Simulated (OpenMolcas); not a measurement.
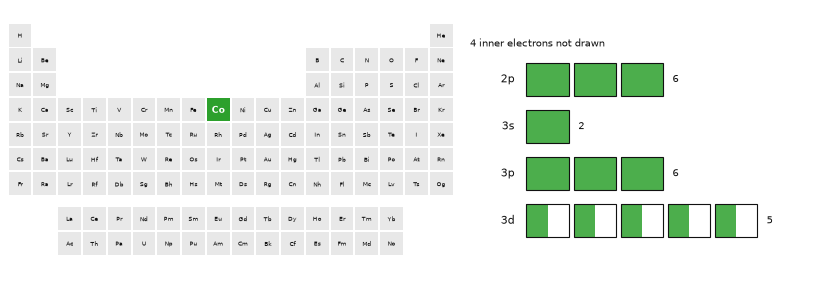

Left, the place of cobalt in the periodic table; right, the outer shells of the leading configuration of the lowest level: a box for each of the 2l + 1 orbitals, shaded by the share of the shell that is filled, with the electron count at the right.

**Multiconfigurational calculation: Co⁴⁺ (part 1 of 2)**

Co⁴⁺, among 5 point charges of −1.25 e at 2.09 Å, trigonal bipyramid (D3h), axial distortion 1.16, whose field is part of the energies. Computed at this level: state-averaged CASSCF, active space 5 electrons in the shell 3d, basis ANO-RCC-VDZP, DKH2 scalar Hamiltonian, spin-orbit coupling by RASSI with atomic mean-field integrals (OpenMolcas).

Input file:
```
&GATEWAY
Coord
1

Co 0.0 0.0 0.0
Basis=ANO-RCC-VDZP
Group=NoSym
NoMove
AngMom=0.0 0.0 0.0
AMFI
XField
5 Angstrom 0
2.090000 0.000000 0.000000 -1.250000
-1.045000 1.809993 0.000000 -1.250000
-1.045000 -1.809993 0.000000 -1.250000
0.000000 0.000000 2.424400 -1.250000
0.000000 0.000000 -2.424400 -1.250000
&SEWARD
&RASSCF
FileOrb=start.orb
Symmetry=1
Spin=6
nActEl=5 0 0
Inactive=9
Ras2=5
CIRoot=1 1 1
SDav=1
CIMx=300
Iter=120 100
PrWF=0.3
OrbListing=Nothing
MaxOrb=0
>>> COPY $Project.JobIph JOB001
&RASSCF
FileOrb=start.orb
Symmetry=1
Spin=4
nActEl=5 0 0
Inactive=9
Ras2=5
CIRoot=24 24 1
SDav=24
CIMx=300
Iter=120 100
PrWF=0.3
OrbListing=Nothing
MaxOrb=0
>>> COPY $Project.JobIph JOB002
&RASSCF
FileOrb=start.orb
Symmetry=1
Spin=2
nActEl=5 0 0
Inactive=9
Ras2=5
CIRoot=75 75 1
SDav=75
CIMx=300
Iter=120 100
PrWF=0.3
OrbListing=Nothing
MaxOrb=0
>>> COPY $Project.JobIph JOB003
&RASSI
NrOfJobIphs=3 1 24 75
1
1 2 3 4 5 6 7 8 9 10 11 12 13 14 15 16 17 18 19 20 21 22 23 24
1 2 3 4 5 6 7 8 9 10 11 12 13 14 15 16 17 18 19 20 21 22 23 24 25 26 27
28 29 30 31 32 33 34 35 36 37 38 39 40 41 42 43 44 45 46 47 48 49 50 51
52 53 54 55 56 57 58 59 60 61 62 63 64 65 66 67 68 69 70 71 72 73 74 75
IphNames
JOB001
JOB002
JOB003
EJob
SpinOrbit
DIPRint=1.0
SOCoupling=1000.0
Subsets=2
Property=9
'ANGMOM' 1 'ANGMOM' 2 'ANGMOM' 3 'MLTPL  1' 1 'MLTPL  1' 2 'MLTPL  1' 3
'AMFI' 1 'AMFI' 2 'AMFI' 3
SOProperty=3
'ANGMOM' 1 'ANGMOM' 2 'ANGMOM' 3
```

The file start.orb holds starting orbitals from an earlier step. A driver script formed the levels outside the program, from RASSI's spin-orbit matrix and the active-space energies, averaged over the components of each term or state.

Launched with:
```bash
OMP_NUM_THREADS=1 MOLCAS_MEM=1689 MOLCAS_PROJECT=a pymolcas a.inp > a.log  # once for each step of the input, in one work folder
```

Output (extracts):
```
--- SEWARD ---
Basis set label: CO.ANO-RCC...5S4P2D1F.

      Electronic valence basis set:
      ------------------
      Associated Effective Charge  27.000000 au
      Associated Actual Charge     27.000000 au
      Nuclear Model: Point charge

      Shell  nPrim  nBasis  Cartesian Spherical Contaminant
         s      21       5        X
         p      15       4        X
         d      10       2                 X
         f       6       1                 X
                  Relativistic Douglas-Kroll-Hess integrals:
                    - DKH order of Hamiltonian: 2
                    - DKH order of Properties : 0
                  Atomic mean-field integrals
--- RASSCF ---
Wave function specifications:
      -----------------------------

      Number of closed shell electrons          18
      Number of electrons in active shells       5
      Max number of holes in RAS1 space          0
      Max nr of electrons in RAS3 space          0
      Number of inactive orbitals                9
      Number of active orbitals                  5
      Number of secondary orbitals              20
      Spin quantum number                      2.5
      State symmetry                             1
Orbital specifications:
      -----------------------

      Symmetry species                           1
                                                 a
      Frozen orbitals                            0
      Inactive orbitals                          9
      Active orbitals                            5
      RAS1 orbitals                              0
      RAS2 orbitals                              5
      RAS3 orbitals                              0
      Secondary orbitals                        20
      Deleted orbitals                           0
      Number of basis functions                 34
      Number of CSFs                             1
      Number of root(s) required                 1
      Iter CI   SX   CI       RASSCF       Energy    max ROT     max BLB   max BLB  Level Ln srch  Step   QN
          iter iter root      energy       change     param      element    value   shift minimum  type update
 Nr of preliminary CI iterations:   1
      Total energies have been shifted. Add                -1000.00 au
        1   1    6    1  -393.24443790    0.00E+00  -2.19E-01*   8  21 1 -7.19E-01*  0.00   0.00    SX    NO
        2   1    6    1  -393.98575123   -7.41E-01*  2.74E-02    9  22 1  3.21E-01*  0.00   0.00    SX    NO
        3   1    6    1  -394.01076262   -2.50E-02*  2.37E-02    8  21 1 -5.39E-02*  0.00   0.00    SX    NO
        4   1    5    1  -394.01393723   -3.17E-03* -1.09E-02    9  22 1  3.88E-02*  0.00   0.00    SX    NO
        5   1    5    1  -394.01469560   -7.58E-04* -3.77E-03    8  21 1 -1.87E-02*  0.00   0.66    QN   YES
        6   1    4    1  -394.01497835   -2.83E-04* -1.08E-04   11  24 1  2.85E-04*  0.00   1.02    QN   YES
        7   1    3    1  -394.01497851   -1.62E-07* -4.24E-06    9  22 1  1.82E-05   0.00   1.01    QN   YES
        8   1    3    1  -394.01497851   -3.13E-10  -1.69E-06    8  10 1 -3.73E-06   0.00   1.19    QN   YES
      Convergence after  8 iterations
        9   1    3    1  -394.01497851   -1.96E-11  -1.69E-06   12  16 1 -6.86E-07   0.00   1.19    QN   YES
      Natural orbitals and occupation numbers for root  1
      sym 1:   1.000000   1.000000   1.000000   1.000000   1.000000
::    RASSCF root number  1 Total energy:  -1394.01497851
--- RASSCF ---
Wave function specifications:
      -----------------------------

      Number of closed shell electrons          18
      Number of electrons in active shells       5
      Max number of holes in RAS1 space          0
      Max nr of electrons in RAS3 space          0
      Number of inactive orbitals                9
      Number of active orbitals                  5
      Number of secondary orbitals              20
      Spin quantum number                      1.5
      State symmetry                             1
Orbital specifications:
      -----------------------

      Symmetry species                           1
                                                 a
      Frozen orbitals                            0
      Inactive orbitals                          9
      Active orbitals                            5
      RAS1 orbitals                              0
      RAS2 orbitals                              5
      RAS3 orbitals                              0
      Secondary orbitals                        20
      Deleted orbitals                           0
      Number of basis functions                 34
      Number of CSFs                            24
      Number of root(s) required                24
      Iter CI   SX   CI       RASSCF       Energy    max ROT     max BLB   max BLB  Level Ln srch  Step   QN
          iter iter root      energy       change     param      element    value   shift minimum  type update
 Nr of preliminary CI iterations:   1
      Total energies have been shifted. Add                -1000.00 au
        1   1    6    0  -393.76993558    0.00E+00  -1.35E-02   14  27 1 -2.53E-02*  0.00   0.00    SX    NO
        2   1    5    0  -393.77104403   -1.11E-03* -4.62E-03    9  21 1 -2.01E-02*  0.00   0.00    SX    NO
        3   1    5    0  -393.77120812   -1.64E-04*  2.62E-03    9  21 1  8.26E-03*  0.00   0.00    SX    NO
        4   1    5    0  -393.77124958   -4.15E-05*  1.32E-03    9  21 1 -4.46E-03*  0.00   0.00    SX    NO
        5   1    4    0  -393.77126059   -1.10E-05*  4.50E-04    9  21 1  2.28E-03*  0.00   0.66    QN   YES
        6   1    3    0  -393.77126455   -3.95E-06*  7.48E-07    9  21 1  2.65E-06   0.00   1.00    QN   YES
        7   1    2    0  -393.77126455   -8.64E-12   4.99E-08    9  10 1  1.42E-07   0.00   1.02    QN   YES
      Convergence after  7 iterations
        8   1    2    0  -393.77126455   -9.09E-13   4.99E-08    9  10 1  2.96E-08   0.00   1.02    QN   YES
      Natural orbitals and occupation numbers for root  1
      sym 1:   0.981137   1.018863   0.857612   1.140894   1.001494
      Natural orbitals and occupation numbers for root  2
      sym 1:   0.981137   0.857612   1.140894   1.018863   1.001494
      Natural orbitals and occupation numbers for root  3
      sym 1:   0.975046   1.024954   1.000000   1.024954   0.975046
::    RASSCF root number  1 Total energy:  -1393.82277230
::    RASSCF root number  2 Total energy:  -1393.82277230
::    RASSCF root number  3 Total energy:  -1393.82263922
::    RASSCF root number  4 Total energy:  -1393.82263576
::    RASSCF root number  5 Total energy:  -1393.82259110
::    RASSCF root number  6 Total energy:  -1393.82259110
::    RASSCF root number  7 Total energy:  -1393.82255299
::    RASSCF root number  8 Total energy:  -1393.82237856
::    RASSCF root number  9 Total energy:  -1393.82237856
::    RASSCF root number 10 Total energy:  -1393.79258466
::    RASSCF root number 11 Total energy:  -1393.79258466
::    RASSCF root number 12 Total energy:  -1393.79256594
::    RASSCF root number 13 Total energy:  -1393.77606994
::    RASSCF root number 14 Total energy:  -1393.77606994
::    RASSCF root number 15 Total energy:  -1393.77595699
::    RASSCF root number 16 Total energy:  -1393.77595699
::    RASSCF root number 17 Total energy:  -1393.77571172
::    RASSCF root number 18 Total energy:  -1393.69316198
::    RASSCF root number 19 Total energy:  -1393.69285569
::    RASSCF root number 20 Total energy:  -1393.69285469
::    RASSCF root number 21 Total energy:  -1393.69281723
::    RASSCF root number 22 Total energy:  -1393.69281723
::    RASSCF root number 23 Total energy:  -1393.69251478
::    RASSCF root number 24 Total energy:  -1393.69251478
--- RASSCF ---
Wave function specifications:
      -----------------------------

      Number of closed shell electrons          18
      Number of electrons in active shells       5
      Max number of holes in RAS1 space          0
      Max nr of electrons in RAS3 space          0
      Number of inactive orbitals                9
      Number of active orbitals                  5
      Number of secondary orbitals              20
      Spin quantum number                      0.5
      State symmetry                             1
Orbital specifications:
      -----------------------

      Symmetry species                           1
                                                 a
      Frozen orbitals                            0
      Inactive orbitals                          9
      Active orbitals                            5
      RAS1 orbitals                              0
      RAS2 orbitals                              5
      RAS3 orbitals                              0
      Secondary orbitals                        20
      Deleted orbitals                           0
      Number of basis functions                 34
      Number of CSFs                            75
      Number of root(s) required                75
      Iter CI   SX   CI       RASSCF       Energy    max ROT     max BLB   max BLB  Level Ln srch  Step   QN
          iter iter root      energy       change     param      element    value   shift minimum  type update
 Nr of preliminary CI iterations:   1
      Total energies have been shifted. Add                -1000.00 au
        1   1    5    0  -393.62583953    0.00E+00  -6.92E-03   14  27 1 -1.32E-02*  0.00   0.00    SX    NO
        2   1    5    0  -393.62624713   -4.08E-04* -2.33E-03    9  21 1 -1.22E-02*  0.00   0.00    SX    NO
        3   1    5    0  -393.62630659   -5.95E-05* -1.33E-03    8  20 1  4.97E-03*  0.00   0.00    SX    NO
        4   1    4    0  -393.62632156   -1.50E-05* -6.67E-04    8  20 1 -2.69E-03*  0.00   0.00    SX    NO
        5   1    4    0  -393.62632551   -3.95E-06* -2.27E-04    9  21 1  1.37E-03*  0.00   0.66    QN   YES
        6   1    2    0  -393.62632692   -1.41E-06*  3.04E-07    5  21 1 -8.14E-07   0.00   1.00    QN   YES
        7   1    2    0  -393.62632692   -2.96E-12   2.84E-08    7  22 1 -1.06E-07   0.00   1.01    QN   YES
      Convergence after  7 iterations
        8   1    2    0  -393.62632692    2.27E-12   2.84E-08    7  22 1 -8.81E-09   0.00   1.01    QN   YES
      Natural orbitals and occupation numbers for root  1
      sym 1:   1.071005   0.915541   1.071007   0.940610   1.001837
      Natural orbitals and occupation numbers for root  2
      sym 1:   1.071005   1.071007   1.001837   0.915541   0.940610
      Natural orbitals and occupation numbers for root  3
      sym 1:   1.001838   0.983227   1.051435   0.946401   1.017100
::    RASSCF root number  1 Total energy:  -1393.74107814
::    RASSCF root number  2 Total energy:  -1393.74107814
::    RASSCF root number  3 Total energy:  -1393.74102786
::    RASSCF root number  4 Total energy:  -1393.74102786
::    RASSCF root number  5 Total energy:  -1393.74097795
::    RASSCF root number  6 Total energy:  -1393.74097222
::    RASSCF root number  7 Total energy:  -1393.74096975
::    RASSCF root number  8 Total energy:  -1393.74091894
::    RASSCF root number  9 Total energy:  -1393.74091891
::    RASSCF root number 10 Total energy:  -1393.74089163
::    RASSCF root number 11 Total energy:  -1393.74089163
::    RASSCF root number 12 Total energy:  -1393.74079375
::    RASSCF root number 13 Total energy:  -1393.74079375
::    RASSCF root number 14 Total energy:  -1393.70421162
::    RASSCF root number 15 Total energy:  -1393.70421162
::    RASSCF root number 16 Total energy:  -1393.70405653
::    RASSCF root number 17 Total energy:  -1393.70405653
::    RASSCF root number 18 Total energy:  -1393.70365831
::    RASSCF root number 19 Total energy:  -1393.69800879
::    RASSCF root number 20 Total energy:  -1393.69800193
::    RASSCF root number 21 Total energy:  -1393.69798595
::    RASSCF root number 22 Total energy:  -1393.69759195
::    RASSCF root number 23 Total energy:  -1393.69759195
::    RASSCF root number 24 Total energy:  -1393.69748762
::    RASSCF root number 25 Total energy:  -1393.69748762
::    RASSCF root number 26 Total energy:  -1393.67845204
::    RASSCF root number 27 Total energy:  -1393.67844888
::    RASSCF root number 28 Total energy:  -1393.67829574
::    RASSCF root number 29 Total energy:  -1393.67829574
::    RASSCF root number 30 Total energy:  -1393.67820300
```

(Continued in part 2.) Outcome of the run: converged.

Time and hardware: the OpenMolcas run behind this took 22 s of wall time on one thread of Arm Neoverse V2. The host was shared with other jobs.
